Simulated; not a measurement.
## Geometry relaxation of Zr5Ga3 (part 1 of 2)

The run: geometry relaxation of Zr5Ga3 (P6₃/mcm, 16 atoms in the cell). Method and program: DFT r2SCAN, scalar-relativistic, plane waves, PAW, no spin polarisation.

The structure derives from a Materials Project entry. It belongs to a series of runs on one base structure; here: structure listed in a database for this formula (P6_3/mcm, No. 193). Figures and captions count atoms from 1; the log counts them from 0 in places.

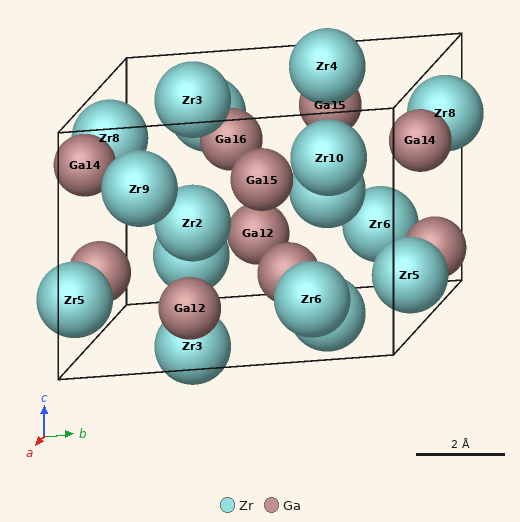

Fig. 1: The structure as given in the input (spheres-only view of the cell of the calculation, seen slightly off an axis; atoms are numbered from 1 in the order of the input).

Key numbers:

| quantity | value |
| --- | --- |
| outcome | converged |
| space group (tolerance 0.01 Å) | P6₃/mcm (193) |
| electrons treated | 198 |
| free energy | −64701.2701 eV |
| Fermi energy | 12.900 eV |
| gap on the k-point mesh | none (metallic) |
| pressure | 0.00 GPa |
| final volume | 326.24 Å³ |
| largest force (length of the vector) at the end | 0.001 eV/Å |
| final cell | a = 8.104 Å, b = 8.104 Å, c = 5.736 Å, α = 90.00°, β = 90.00°, γ = 120.00° |
| hardware | 4 threads of Intel Xeon @ 2.90GHz (Ice Lake), 192 GiB of memory available, shared host |
| wall time | 3.4 min (CPU time 13 min) |
| peak memory | 2.8 GiB |

The input:
```yaml
crystal:
  lattice:
    - [8.089997506, 0.0, 0.0]
    - [-4.044998753, 7.0061433567, 0.0]
    - [0.0, 0.0, 5.76959481]
  atoms:
    - { symbol: Zr, position: [0.33333333, 0.66666667, 0.5] }
    - { symbol: Zr, position: [0.66666667, 0.33333333, 0.5] }
    - { symbol: Zr, position: [0.66666667, 0.33333333, 0.0] }
    - { symbol: Zr, position: [0.33333333, 0.66666667, 0.0] }
    - { symbol: Zr, position: [0.7573328, 0.0, 0.25] }
    - { symbol: Zr, position: [0.0, 0.7573328, 0.25] }
    - { symbol: Zr, position: [0.2426672, 0.2426672, 0.25] }
    - { symbol: Zr, position: [0.2426672, 0.0, 0.75] }
    - { symbol: Zr, position: [0.0, 0.2426672, 0.75] }
    - { symbol: Zr, position: [0.7573328, 0.7573328, 0.75] }
    - { symbol: Ga, position: [0.39247542, 0.0, 0.25] }
    - { symbol: Ga, position: [0.0, 0.39247542, 0.25] }
    - { symbol: Ga, position: [0.60752458, 0.60752458, 0.25] }
    - { symbol: Ga, position: [0.60752458, 0.0, 0.75] }
    - { symbol: Ga, position: [0.0, 0.60752458, 0.75] }
    - { symbol: Ga, position: [0.39247542, 0.39247542, 0.75] }
basis:
  ecutwfc: 500
kpoints:
  mp_grid: { grid: [6, 6, 8] }
hamiltonian:
  xc: r2scan
scf:
  occupations: { method: gaussian, width: 0.1 }
output:
  forces: true
  stress: true
  eigenvalues: true
relax:
  adjacent_minimum: "off"
  f_tol: 0.01
  max_steps: 80
  cell: { stress_tol: 0.05 }
```

Launched with:
```bash
dft run input.yaml --threads 4 --pin off --max-ram 10240MiB --backend cpu --events-out ev --progress --plain --runs-dir out
```

Output:
```
Engine: dft, x86_64-unknown-linux-gnu
Pseudopotentials: kind: paw
Pseudopotential: Zr, paw, valence charge 12, recommended cutoff 500 eV (meta_gga), Zr.paw
Pseudopotential: Ga, paw, valence charge 13, recommended cutoff 500 eV (meta_gga), Ga.paw
Functional definition: r2SCAN
  parameter k0 = 0.174
  parameter k1 = 0.065
  parameter a1 = 4.9479
  exchange = r2scan_x(k0 = k0, k1 = k1, a1 = a1)
  correlation = r2scan_c
Crystal: 16 atoms, lattice volume = 327.019 Å³
Basis set: ecut = 500 eV, 8307 PW (Γ), exchange–correlation on 240×240×180 points (64 copies of the dense FFT grid, shifted against one another)
Bands: 119, of which v1, the nominal top of the filled ones, is band 99 counted from 1 (98 counted from 0)
Symmetry: 24 space group operations
Space group: P63/mcm (ITA 193), of the structure as read, at distance tolerance 6.9e-5 Å
k-points: 35 of 288
Non-local potential: Zr, projectors of the file, l = 0: 3, l = 1: 2, l = 2: 2, l = 3: 2
Non-local potential: Ga, projectors of the file, l = 0: 2, l = 1: 2, l = 2: 3, l = 3: 1
PAW form: soft (Blöchl's): semilocal exchange-correlation on the pseudo side does not see the compensation charge
PAW frozen core: Zr, regenerated for the run's functional (the file was generated under x = pbe(κ = 0.804, μ = 0.2195149727645171), c = pbe(β = 0.06672455060314922))
PAW frozen core: Ga, regenerated for the run's functional (the file was generated under x = pbe(κ = 0.804, μ = 0.2195149727645171), c = pbe(β = 0.06672455060314922))
PAW one-centre angular grid: Zr, 590 points (default); XC on 160 Gauss nodes
PAW one-centre angular grid: Ga, 590 points (default); XC on 160 Gauss nodes
Initial density: superposition of atomic densities (neutral atoms: chi_scale 0, normalization atom), corrected by the library's trained network
Initial wavefunctions: pseudopotential atomic-orbital guess
Functional: x = r2scan, c = r2scan; τ floored in thin density (d = 2e-4 eV/Å³)
SCF iter   1: F=—  HF=-64701.104492 eV  |F-HF|=—  |Δ(HF+E_count)|=         —  Δρ=9.47e-3  dr2=4.63e-1  dr2_τ=8.05e-2  ethr=1.77e-3  ⟨swp⟩=5.5  Hψ=15487  notcnv=0  defer=7
preconditioner: auto → Kerker (q_TF=auto, 2.509 Å⁻¹)  [metal: Δε(μ)=0.006 eV  Ē_g=10.638 eV  σ=0.100 eV  W_gap=0.03  n_scr=82 (ndim 8)  ℏωp=22.3 eV  f_vac=0.000  D(μ)=15.76/eV (n_scr^D=148)]
SCF iter   2: F=—  HF=-64701.283905 eV  |F-HF|=—  |Δ(HF+E_count)|=   1.79e-1  Δρ=4.82e-3  dr2=1.17e-1  dr2_τ=4.26e-3  ethr=2.34e-4  ⟨swp⟩=2.0  Hψ=7397  notcnv=0  defer=370
SCF iter   3: F=—  HF=-64701.267957 eV  |F-HF|=—  |Δ(HF+E_count)|=   1.59e-2  Δρ=2.59e-3  dr2=2.99e-2  dr2_τ=1.20e-3  ethr=5.91e-5  ⟨swp⟩=2.0  Hψ=5872  notcnv=0  defer=370
SCF iter   4: F=—  HF=-64701.263963 eV  |F-HF|=—  |Δ(HF+E_count)|=   3.99e-3  Δρ=6.31e-4  dr2=9.96e-4  dr2_τ=1.23e-4  ethr=1.51e-5  ⟨swp⟩=2.0  Hψ=5881  notcnv=0  defer=370
SCF iter   5: F=—  HF=-64701.264559 eV  |F-HF|=—  |Δ(HF+E_count)|=   5.96e-4  Δρ=1.93e-4  dr2=1.03e-4  dr2_τ=8.92e-6  ethr=5.03e-7  ⟨swp⟩=2.0  Hψ=7225  notcnv=0  defer=370
SCF iter   6: F=—  HF=-64701.264647 eV  |F-HF|=—  |Δ(HF+E_count)|=   8.75e-5  Δρ=4.89e-5  dr2=2.15e-5  dr2_τ=1.21e-6  ethr=5.18e-8  ⟨swp⟩=2.5  Hψ=7219  notcnv=0  defer=370
SCF iter   7: F=—  HF=-64701.264853 eV  |F-HF|=—  |Δ(HF+E_count)|=   2.06e-4  Δρ=1.78e-5  dr2=2.05e-6  dr2_τ=6.31e-8  ethr=1.09e-8  ⟨swp⟩=2.0  Hψ=4730  notcnv=0  defer=370
SCF iter   8: F=—  HF=-64701.264853 eV  |F-HF|=—  |Δ(HF+E_count)|=   5.52e-8  Δρ=6.72e-6  dr2=6.47e-7  dr2_τ=2.05e-8  ethr=1.03e-9  ⟨swp⟩=2.0  Hψ=5766  notcnv=0  defer=370
SCF iter   9: F=-64701.264853 eV  HF=-64701.264853 eV  |F-HF|=1.26e-8  |Δ(HF+E_count)|=   5.34e-8  Δρ=1.71e-6  dr2=2.00e-8  dr2_τ=2.83e-10  ethr=5.05e-11  ⟨swp⟩=8.8  Hψ=15796  notcnv=0
SCF 1 converged in 9 iterations: F = -64701.264853 eV  dr2 = 2.00e-8
  greatest PAW one-centre occupation: 0.993 electrons in one spin orbital (limit 2), on the Ga atom at site 13 (counted from 0), in its partial waves of l = 2
relax step   1: F+E_penalty+E_count = -64701.26485264 eV  Δ(F+E_penalty+E_count) = +0.000e0 eV  max|allowed force component| = 2.280e-2 eV/Å  Δτ_max = 0.0000 Å  P = -0.180 GPa  Ω = 327.019 Å³  (9 SCF iters, dr2 threshold 1.00e-7 eV, accepted)
Crystal: 16 atoms, lattice volume = 325.061 Å³
Basis set: ecut = 500 eV, 8259 PW (Γ), exchange–correlation on 240×240×180 points (64 copies of the dense FFT grid, shifted against one another)
Initial density: handed on by an earlier stage of this run
Initial wavefunctions: those handed on with the density
iter 1 solved again at ethr=1.43e-5 eV; its pass at ethr=3.10e-3 eV (dr2=2.83e-2 eV) is discarded
SCF iter   1: F=—  HF=-64701.235273 eV  |F-HF|=—  |Δ(HF+E_count)|=         —  Δρ=1.93e-3  dr2=2.88e-2  dr2_τ=3.45e-2  ethr=1.43e-5  ⟨swp⟩=1.5  Hψ=19554  notcnv=0
preconditioner: auto → Kerker (q_TF=auto, 2.512 Å⁻¹)  [metal: Δε(μ)=0.014 eV  Ē_g=10.343 eV  σ=0.100 eV  W_gap=0.08  n_scr=82 (ndim 8)  ℏωp=22.4 eV  f_vac=0.000  D(μ)=14.88/eV (n_scr^D=136)]
SCF iter   2: F=—  HF=-64701.266945 eV  |F-HF|=—  |Δ(HF+E_count)|=   3.17e-2  Δρ=6.69e-4  dr2=1.55e-3  dr2_τ=5.12e-4  ethr=1.43e-5  ⟨swp⟩=2.0  Hψ=7277  notcnv=0
SCF iter   3: F=—  HF=-64701.267219 eV  |F-HF|=—  |Δ(HF+E_count)|=   2.74e-4  Δρ=4.01e-4  dr2=6.51e-4  dr2_τ=1.70e-5  ethr=7.80e-7  ⟨swp⟩=1.8  Hψ=5028  notcnv=0
SCF iter   4: F=—  HF=-64701.267406 eV  |F-HF|=—  |Δ(HF+E_count)|=   1.87e-4  Δρ=9.26e-5  dr2=2.78e-5  dr2_τ=1.06e-6  ethr=3.29e-7  ⟨swp⟩=2.5  Hψ=6609  notcnv=0
SCF iter   5: F=—  HF=-64701.267407 eV  |F-HF|=—  |Δ(HF+E_count)|=   1.20e-6  Δρ=3.85e-5  dr2=4.82e-6  dr2_τ=2.63e-7  ethr=1.41e-8  ⟨swp⟩=2.0  Hψ=6217  notcnv=0
SCF iter   6: F=-64701.267405 eV  HF=-64701.267405 eV  |F-HF|=3.06e-7  |Δ(HF+E_count)|=   1.31e-6  Δρ=1.61e-5  dr2=7.87e-7  dr2_τ=4.37e-8  ethr=6.33e-10  ⟨swp⟩=7.3  Hψ=18733  notcnv=0
SCF 2 converged in 6 iterations: F = -64701.267405 eV  dr2 = 7.87e-7
  greatest PAW one-centre occupation: 0.993 electrons in one spin orbital (limit 2), on the Ga atom at site 15 (counted from 0), in its partial waves of l = 2
relax step   2: F+E_penalty+E_count = -64701.26740517 eV  Δ(F+E_penalty+E_count) = -2.553e-3 eV  max|allowed force component| = 4.660e-2 eV/Å  Δτ_max = 0.0075 Å  P = +0.362 GPa  Ω = 325.061 Å³  energy of the carried Pulay correction = +1.063e-3 eV  (6 SCF iters, dr2 threshold 1.25e-6 eV, accepted)
Crystal: 16 atoms, lattice volume = 326.372 Å³
Basis set: ecut = 500 eV, 8283 PW (Γ), exchange–correlation on 240×240×180 points (64 copies of the dense FFT grid, shifted against one another)
iter 1 solved again at ethr=5.22e-6 eV; its pass at ethr=3.10e-3 eV (dr2=1.03e-2 eV) is discarded
SCF iter   1: F=—  HF=-64701.261300 eV  |F-HF|=—  |Δ(HF+E_count)|=         —  Δρ=9.27e-4  dr2=1.02e-2  dr2_τ=1.08e-2  ethr=5.22e-6  ⟨swp⟩=2.1  Hψ=18732  notcnv=0
preconditioner: auto → Kerker (q_TF=auto, 2.510 Å⁻¹)  [metal: Δε(μ)=0.021 eV  Ē_g=10.357 eV  σ=0.100 eV  W_gap=0.12  n_scr=82 (ndim 8)  ℏωp=22.3 eV  f_vac=0.000  D(μ)=15.49/eV (n_scr^D=148)]
SCF iter   2: F=—  HF=-64701.270080 eV  |F-HF|=—  |Δ(HF+E_count)|=   8.78e-3  Δρ=2.54e-4  dr2=2.96e-4  dr2_τ=1.64e-4  ethr=5.15e-6  ⟨swp⟩=2.0  Hψ=6452  notcnv=0
SCF iter   3: F=—  HF=-64701.270344 eV  |F-HF|=—  |Δ(HF+E_count)|=   2.64e-4  Δρ=1.58e-4  dr2=1.80e-4  dr2_τ=3.51e-6  ethr=1.50e-7  ⟨swp⟩=2.2  Hψ=5499  notcnv=0
SCF iter   4: F=—  HF=-64701.270325 eV  |F-HF|=—  |Δ(HF+E_count)|=   1.92e-5  Δρ=4.57e-5  dr2=1.01e-5  dr2_τ=1.74e-7  ethr=9.09e-8  ⟨swp⟩=2.1  Hψ=5401  notcnv=0
SCF iter   5: F=—  HF=-64701.270324 eV  |F-HF|=—  |Δ(HF+E_count)|=   1.41e-6  Δρ=1.77e-5  dr2=2.04e-6  dr2_τ=5.69e-8  ethr=6.45e-10  ⟨swp⟩=7.2  Hψ=17881  notcnv=0
SCF iter   6: F=-64701.270323 eV  HF=-64701.270323 eV  |F-HF|=1.78e-7  |Δ(HF+E_count)|=   5.79e-7  Δρ=7.40e-6  dr2=3.10e-7  dr2_τ=1.99e-8  ethr=6.45e-10  ⟨swp⟩=4.8  Hψ=13730  notcnv=0
SCF 3 converged in 6 iterations: F = -64701.270323 eV  dr2 = 3.10e-7
  greatest PAW one-centre occupation: 0.993 electrons in one spin orbital (limit 2), on the Ga atom at site 14 (counted from 0), in its partial waves of l = 2
relax step   3: F+E_penalty+E_count = -64701.27032289 eV  Δ(F+E_penalty+E_count) = -2.918e-3 eV  max|allowed force component| = 3.003e-3 eV/Å  Δτ_max = 0.0045 Å  P = -0.054 GPa  Ω = 326.372 Å³  energy of the carried Pulay correction = +3.502e-4 eV  (6 SCF iters, dr2 threshold 1.28e-6 eV, accepted)
Crystal: 16 atoms, lattice volume = 326.242 Å³
iter 1 solved again at ethr=8.29e-9 eV; its pass at ethr=3.10e-3 eV (dr2=1.64e-5 eV) is discarded
SCF iter   1: F=—  HF=-64701.270375 eV  |F-HF|=—  |Δ(HF+E_count)|=         —  Δρ=5.58e-5  dr2=1.55e-5  dr2_τ=4.16e-5  ethr=8.29e-9  ⟨swp⟩=2.0  Hψ=18285  notcnv=0
preconditioner: auto → Kerker (q_TF=auto, 2.510 Å⁻¹)  [metal: Δε(μ)=0.015 eV  Ē_g=10.348 eV  σ=0.100 eV  W_gap=0.08  n_scr=82 (ndim 8)  ℏωp=22.3 eV  f_vac=0.000  D(μ)=15.32/eV (n_scr^D=148)]
SCF iter   2: F=—  HF=-64701.270431 eV  |F-HF|=—  |Δ(HF+E_count)|=   5.63e-5  Δρ=2.77e-5  dr2=5.62e-6  dr2_τ=9.34e-8  ethr=7.81e-9  ⟨swp⟩=2.0  Hψ=7650  notcnv=0
SCF iter   3: F=—  HF=-64701.270431 eV  |F-HF|=—  |Δ(HF+E_count)|=   3.06e-7  Δρ=1.29e-5  dr2=7.99e-7  dr2_τ=6.34e-8  ethr=2.84e-9  ⟨swp⟩=2.3  Hψ=5147  notcnv=0
SCF iter   4: F=—  HF=-64701.270431 eV  |F-HF|=—  |Δ(HF+E_count)|=   7.14e-8  Δρ=5.83e-6  dr2=1.67e-7  dr2_τ=6.98e-9  ethr=4.03e-10  ⟨swp⟩=2.0  Hψ=6236  notcnv=0
SCF iter   5: F=—  HF=-64701.270431 eV  |F-HF|=—  |Δ(HF+E_count)|=   1.32e-8  Δρ=1.92e-6  dr2=1.76e-8  dr2_τ=9.21e-10  ethr=8.42e-11  ⟨swp⟩=2.0  Hψ=6662  notcnv=0
SCF iter   6: F=-64701.270431 eV  HF=-64701.270431 eV  |F-HF|=3.97e-9  |Δ(HF+E_count)|=   4.97e-9  Δρ=1.53e-6  dr2=8.38e-9  dr2_τ=4.04e-10  ethr=6.45e-12  ⟨swp⟩=4.3  Hψ=13492  notcnv=0
SCF 4 converged in 6 iterations: F = -64701.270431 eV  dr2 = 8.38e-9
relax step   4: F+E_penalty+E_count = -64701.27043087 eV  Δ(F+E_penalty+E_count) = -1.080e-4 eV  max|allowed force component| = 7.704e-4 eV/Å  Δτ_max = 0.0002 Å  P = -0.001 GPa  Ω = 326.242 Å³  energy of the carried Pulay correction = +4.209e-4 eV  (6 SCF iters, dr2 threshold 1.28e-8 eV, accepted)
Initial wavefunctions: pseudopotential atomic-orbital guess (no wavefunctions were taken with the density)
iter 1 solved again at ethr=2.20e-8 eV; its pass at ethr=3.10e-3 eV (dr2=4.36e-5 eV) is discarded
SCF iter   1: F=—  HF=-64701.269863 eV  |F-HF|=—  |Δ(HF+E_count)|=         —  Δρ=2.33e-5  dr2=1.20e-7  dr2_τ=9.59e-7  ethr=2.20e-8  ⟨swp⟩=3.3  Hψ=27502  notcnv=0
SCF iter   2: F=—  HF=-64701.270063 eV  |F-HF|=—  |Δ(HF+E_count)|=   2.00e-4  Δρ=1.22e-5  dr2=4.09e-8  dr2_τ=9.31e-8  ethr=6.04e-11  ⟨swp⟩=2.1  Hψ=7658  notcnv=0
SCF iter   3: F=—  HF=-64701.270065 eV  |F-HF|=—  |Δ(HF+E_count)|=   1.39e-6  Δρ=2.31e-6  dr2=3.51e-9  dr2_τ=3.35e-9  ethr=2.07e-11  ⟨swp⟩=2.0  Hψ=7298  notcnv=0
SCF iter   4: F=—  HF=-64701.270065 eV  |F-HF|=—  |Δ(HF+E_count)|=   2.90e-8  Δρ=5.13e-7  dr2=5.76e-10  dr2_τ=1.10e-10  ethr=1.77e-12  ⟨swp⟩=2.0  Hψ=7647  notcnv=0
SCF iter   5: F=—  HF=-64701.270065 eV  |F-HF|=—  |Δ(HF+E_count)|=   1.86e-9  Δρ=1.89e-7  dr2=1.97e-10  dr2_τ=1.76e-11  ethr=1.00e-12  ⟨swp⟩=5.3  Hψ=13663  notcnv=0
SCF iter   6: F=-64701.270065 eV  HF=-64701.270065 eV  |F-HF|=1.46e-11  |Δ(HF+E_count)|=  8.73e-11  Δρ=8.37e-8  dr2=3.12e-11  dr2_τ=1.57e-12  ethr=1.00e-12  ⟨swp⟩=3.0  Hψ=11283  notcnv=0
SCF 5 converged in 6 iterations: F = -64701.270065 eV  dr2 = 3.12e-11
relax step   5: F+E_penalty+E_count = -64701.27006456 eV  Δ(F+E_penalty+E_count) = +3.663e-4 eV  max|allowed force component| = 7.566e-4 eV/Å  Δτ_max = 0.0000 Å  P = -0.001 GPa  Ω = 326.242 Å³  stress off target by 2.07e-3 GPa  SCF on the basis re-selected at this cell (its energy is not comparable with the rows above)  (6 SCF iters)
```

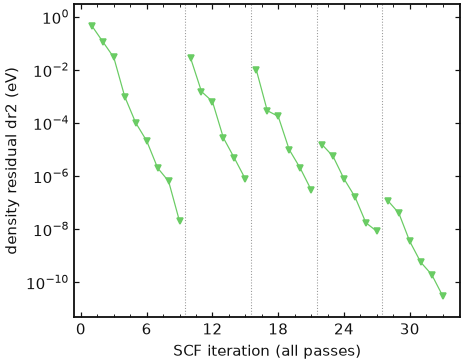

Fig. 2: Convergence of the self-consistent field: density residual dr2 against the SCF iteration. The dotted lines part the SCF passes of the relaxation: geometry steps, rejected trials and re-solves on a re-selected basis. The 5 passes take 6 to 9 iterations each, 33 in all.

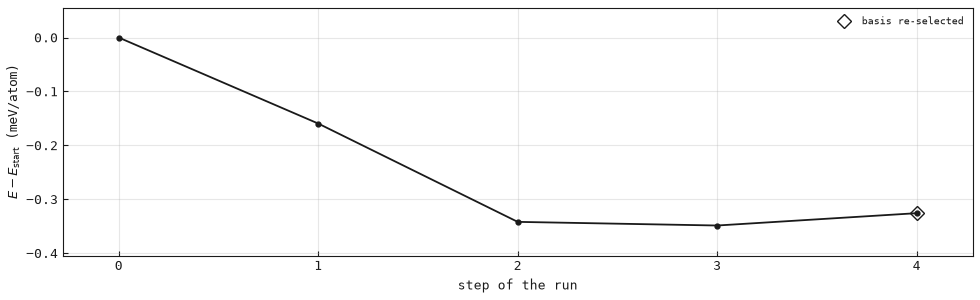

Fig. 3: Progress of the relaxation, step by step (the first geometry is step 0 here and step 1 in the log).

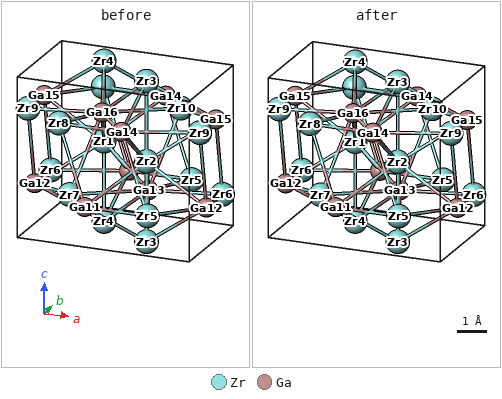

Fig. 4: Before (left) and after (right) the relaxation, at one scale (ball-and-stick view of the cell of the calculation, seen slightly off an axis). Over 3 geometry steps the energy falls by 0.3 meV per atom. Largest force component: 0.023 eV/Å at the start, 0.00076 eV/Å at the end. Pressure: −0.18 GPa at the start and 0.00 GPa at the end. The largest moves relative to the cell, 0.007 Å, are those of Ga11, Ga12, Ga13, Ga14, Ga15 and Ga16. Largest moves by element: Ga 0.007 Å, Zr 0.002 Å. The volume changes by −0.2 %, with a = b 8.090 → 8.104 Å (+0.2 %), c 5.770 → 5.736 Å (−0.6 %). Among the contacts that change: Zr10–Ga13 3.129 → 3.111 Å, Zr1–Zr4 2.885 → 2.868 Å, Zr10–Ga16 2.952 → 2.961 Å. The space group stays P6_3/mcm (No. 193). A last SCF at the same geometry on a re-selected plane-wave basis shifts the energy by +0.0 meV per atom. (Atoms are counted from 1 in the order of the input.)

```
basis re-selected at this cell: Δ(F+E_penalty+E_count) = +3.663e-4 eV, ΔP = -0.001 GPa vs the last step (what re-selecting the basis moved, of the pressure what is left beyond the Pulay correction that the steps carried, after the strain that the cell walked since its last selection, with what the two solves' SCF thresholds leave and, on support functions, any second-order correction that the steps lacked; it is no measure of the basis error at this ecutwfc). This SCF's stress stands 2.07e-3 GPa from its target on what of the cell is left free (relax.cell.stress_tol is 5.00e-2 GPa) and its largest allowed force component is 7.57e-4 eV/Å (relax.f_tol is 1.00e-2 eV/Å): within both
SCF converged after 6 iterations
Free energy (F): -64701.270065 eV
Harris-Foulkes:  -64701.270065 eV  (|F-HF|=1.46e-11)
Internal energy: -64701.193463 eV  (E = F + TS)
E sigma→0 (E₀):  -64701.231764 eV
Entropy (-TS):   -0.076602 eV (-4.788 meV/atom)
Fermi energy:    12.899932 eV
--- Per-component energies (eV) ---
  E_band       = -1098.156978
  E_kinetic    = 4013.845334
  E_local      = -17265.368230  (includes V_loc(G=0)·N_el)
  E_nonlocal   = 3329.580792
  E_hartree    = 7234.214161
  E_xc         = -1937.742185
  E_vxc        = -2477.124218  (∫ρ·V_xc dr)
  E_paw        = -41705.245007  (= ΣΔE_a)
  E_vpaw       = -3311.454415  (= ΣTr[D̂ρ^β])
  E_aug_tail   = -0.000159  (compensation charges beyond the density's cutoff)
  E_vtau       = 143.935794  (kinetic-family band-sum trace: ∫τ·v_τ [+ j·A + Jᵃ·Aᵃ] dr)
  E_ewald      = -18364.912333
  E_core_change = -5.565836  (= ΣΔE_core)
  E_smearing   = -0.076602  (= −TS)
  E_closure    = -0.000000  (closes the sum)
  Σ components = -64701.270065   (vs F -64701.270065, Δ=0.00e0)
```
